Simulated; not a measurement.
# TiHO+ (singlet): inputs that go wrong at a displaced geometry (v1)

3 inputs are run for TiHO+ (singlet) as typed; the log has to tell whether the result can be used and what must change.

Computed with an electronic-structure code, Gaussian basis. Level: the settings change from run to run.

22 further runs of the same task are left out: 4 for a known fault of the program, 8 that didn't finish, 10 set aside as unsound or not needed. Runs told in other sessions of the task aren't counted.

## Step 1: The system

The geometry is a PBE0/def2-TZVP stationary point (not a proven minimum) with its atoms shifted at random (size 0.040 Å).

3 atoms, charge 1, spin multiplicity 1.

Atoms are counted from 1 here; the program's logs count them from 0.

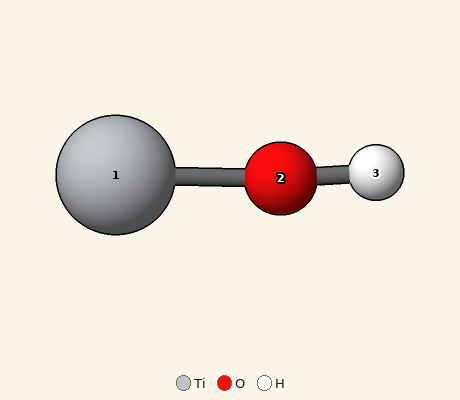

The structure; titanium light grey, oxygen red, hydrogen white; atoms are numbered from 1 in the order of the file.

## Step 2: Try 1

Contents of in.yaml:

```yaml
crystal:
  periodic: [false, false, false]
  atoms:
    - {symbol: Ti, position_ang: [-0.015433, -0.009008, 1.492640]}
    - {symbol: O, position_ang: [-0.016266, -0.025151, -0.244713]}
    - {symbol: H, position_ang: [0.031698, 0.034159, -1.247927]}
basis:
  gaussian: {orbitals: def2-SVP}
total_charge: 1
magnetization: {spin_polarized: false}
correlation: {method: ccsd_t, frozen_orbitals: {Ti: 9}}
output: {forces: true}
```

Run with:

```sh
dft run in.yaml --threads 1 --pin off --events-out ev --progress --plain --max-ram 2393MiB
```

Log:

```text
Functional definition: HF
  name "HF"
  cite "Fock, Z. Phys. 61, 126 (1930) doi:10.1007/BF01340294"
  parent pbe
  exchange = exact_x
  correlation = 0
Error: "frozen_orbitals" has no count for O
```

It took 0.03 s on 1 thread of Arm Neoverse V1, shared host.

**Diagnosis.** The run was refused. The frozen-orbital counts are incomplete or too large. Cure: leave frozen_orbitals out, or give each element a count that its core has.

## Step 3: Try 2

Contents of in.yaml:

```yaml
crystal:
  periodic: [false, false, false]
  atoms:
    - {symbol: Ti, position_ang: [0.283734, 0.274849, -0.244713]}
    - {symbol: O, position_ang: [-0.016266, -0.025151, -0.244713]}
    - {symbol: H, position_ang: [0.031698, 0.034159, -1.247927]}
basis:
  gaussian: {orbitals: def2-SVP}
total_charge: 1
magnetization: {spin_polarized: false}
hamiltonian: {xc: {name: B3LYP}, pseudopotentials: {relativity: scalar}}
correlation: {method: bccd_t, electrons: valence}
output: {forces: true}
```

Launched as before.

Log:

```text
Functional definition: B3LYP
  name "B3LYP"
  cite "Stephens, Devlin, Chabalowski & Frisch, J. Phys. Chem. 98, 11623 (1994) doi:10.1021/j100096a001"
  cite "Becke, Phys. Rev. A 38, 3098 (1988) doi:10.1103/PhysRevA.38.3098"
  cite "Lee, Yang & Parr, Phys. Rev. B 37, 785 (1988) doi:10.1103/PhysRevB.37.785"
  cite "Vosko, Wilk & Nusair, Can. J. Phys. 58, 1200 (1980) doi:10.1139/p80-159"
  parameter a0 = 0.2
  parameter ax = 0.72
  parameter ac = 0.81
  exchange = (1 - a0 - ax)*slater_x + ax*b88_x + a0*exact_x
  correlation = (1 - ac)*vwn_rpa_c + ac*lyp_c
530 factors; integrals over basis functions are off by at most 5.8e-4 eV
mean field evaluation 1: about -24457.9828 eV, gradient 1.7e2 eV
mean field evaluation 2: about -24458.0077 eV, gradient 1.7e2 eV
mean field evaluation 4: about -24501.0228 eV, gradient 2.8e1 eV
mean field evaluation 8: about -24502.3094 eV, gradient 1.4e-1 eV
mean field evaluation 16: about -24502.3066 eV, gradient 2.6e-6 eV
mean field evaluation 32: about -24454.3387 eV, gradient 1.2e2 eV
a density is far from that of the atoms, so the factors are made again for it
592 factors; integrals over basis functions are off by at most 2.1e-4 eV
mean field evaluation 64: about -24502.3066 eV, gradient 2.6e-6 eV
mean field -24502.30663545 eV, -900.4431605929 hartree, gradient 6.9e-7 eV, S^2 0.000000; 1 other end points of the search recorded, 0 dependent functions left out
6 core orbitals not correlated: weight in the atoms' cores, before any rotation towards them, 0.996 or more for the frozen orbitals, at most 0.001 for the correlated occupied ones
reference -24462.45602698 eV, -898.9786777432 hartree; 9, 9 occupied and 35, 35 virtual orbitals, 592 factors
second order -8.90876843 eV of doubles, -0.18773177 eV of singles
cycle   1  -8.92535973 eV  change    1.7e-1 eV  update   6.3e-2
cycle   2  -9.11294704 eV  change   -1.9e-1 eV  update   2.4e-2
cycle   3  -9.18351720 eV  change   -7.1e-2 eV  update   1.1e-2
cycle   4  -9.17877411 eV  change    4.7e-3 eV  update   3.2e-3
cycle   5  -9.17850003 eV  change    2.7e-4 eV  update   1.1e-3
cycle   6  -9.17906755 eV  change   -5.7e-4 eV  update   2.6e-4
cycle   7  -9.17888964 eV  change    1.8e-4 eV  update   9.6e-5
cycle   8  -9.17886381 eV  change    2.6e-5 eV  update   3.6e-5
cycle   9  -9.17886786 eV  change   -4.0e-6 eV  update   1.2e-5
cycle  10  -9.17886119 eV  change    6.7e-6 eV  update   3.3e-6
perturbative correction -0.23205208 eV, -0.0085277567 hartree
the calculation of the forces begins
mean field evaluation 96: about -24502.3066 eV, gradient 6.9e-7 eV
Total energy: -24471.86694025 eV, -899.3245224269 hartree
Relativity: scalar
Atom 0 at     0.283734     0.274849    -0.244713 Å, force  3297.175996  3297.191841    -1.401068 eV/Å
Atom 1 at    -0.016266    -0.025151    -0.244713 Å, force -3298.347506 -3298.541367    17.141153 eV/Å
Atom 2 at     0.031698     0.034159    -1.247927 Å, force     1.171511     1.349526   -15.740084 eV/Å
Dipole moment:    -0.298746    -0.299716     0.085791 e Å
```

Run time: 9.5 s. Hardware: 1 thread of Arm Neoverse V1, shared host.

**Diagnosis.** The run converged, which proves nothing about the input. One atom lies on top of another. The shortest distance is 0.42 Å, against 1.01 Å in the geometry of step 1. Its energy belongs to another geometry. Cure: restore its position.

## Step 4: Try 3

Contents of in.yaml:

```yaml
crystal:
  periodic: [false, false, false]
  atoms:
    - {symbol: Ti, position_ang: [-0.015433, -0.009008, 1.492640]}
    - {symbol: O, position_ang: [-0.016266, -0.025151, -0.244713]}
    - {symbol: H, position_ang: [0.031698, 0.034159, -1.247927]}
basis:
  gaussian: {orbitals: def2-SVPD}
total_charge: 1
correlation: {active_space: {ras: {orbitals: [5, 0, 50], electrons: 11, max_holes: 2, max_particles: 2}, fixed_orbitals: true}}
scf: {lower_state_search: off}
output: {forces: true}
```

Same command.

Log:

```text
Functional definition: HF
  name "HF"
  cite "Fock, Z. Phys. 61, 126 (1930) doi:10.1007/BF01340294"
  parent pbe
  exchange = exact_x
  correlation = 0
these checks for a lower state are left out or cut short: starts, cluster_reference, orbital_swaps, neighbouring_geometries, increment
658 factors; integrals over basis functions are off by at most 1.2e-3 eV
mean field evaluation 1: about -25107.6681 eV, gradient 8.5e1 eV
mean field evaluation 2: about -25107.6735 eV, gradient 8.5e1 eV
mean field evaluation 4: about -25124.6401 eV, gradient 1.3e1 eV
mean field evaluation 8: about -25126.9411 eV, gradient 8.9e-1 eV
mean field evaluation 16: about -25126.9667 eV, gradient 3.4e-1 eV
mean field -25128.54358811 eV, -923.4569441246 hartree, gradient 3.6e-6 eV, S^2 0.000000; 0 other end points of the search recorded, 0 dependent functions left out
reference -25128.54358811 eV, -923.4569441246 hartree; 15, 15 occupied and 50, 50 virtual orbitals, 658 factors
Error: 11 electrons in 55 orbitals form no window around the highest filled level of the reference
```

Run time: 1.1 s. Hardware: 1 thread of Arm Neoverse V1, shared host.

What is wrong: The run stopped with an error. The electron count of the restricted space is wrong. To mend it, count the correlated electrons again.

## Step 5: Summary

```csv
try,level,ended,cause,time
1,CCSD(T) on RHF/def2-SVP,refused,the frozen-orbital counts are incomplete or too large,0.03 s
2,BCCD(T)/def2-SVP,converged,one atom lies on top of another,9.5 s
3,CISD/def2-SVPD,stopped by an error,the electron count of the restricted space is wrong,1.1 s
```

1 refused, 1 converged, 1 stopped by an error. The input that converges on a wrong geometry or spin is the dangerous one: no error points at it, so geometry and ⟨S²⟩ have to be checked.
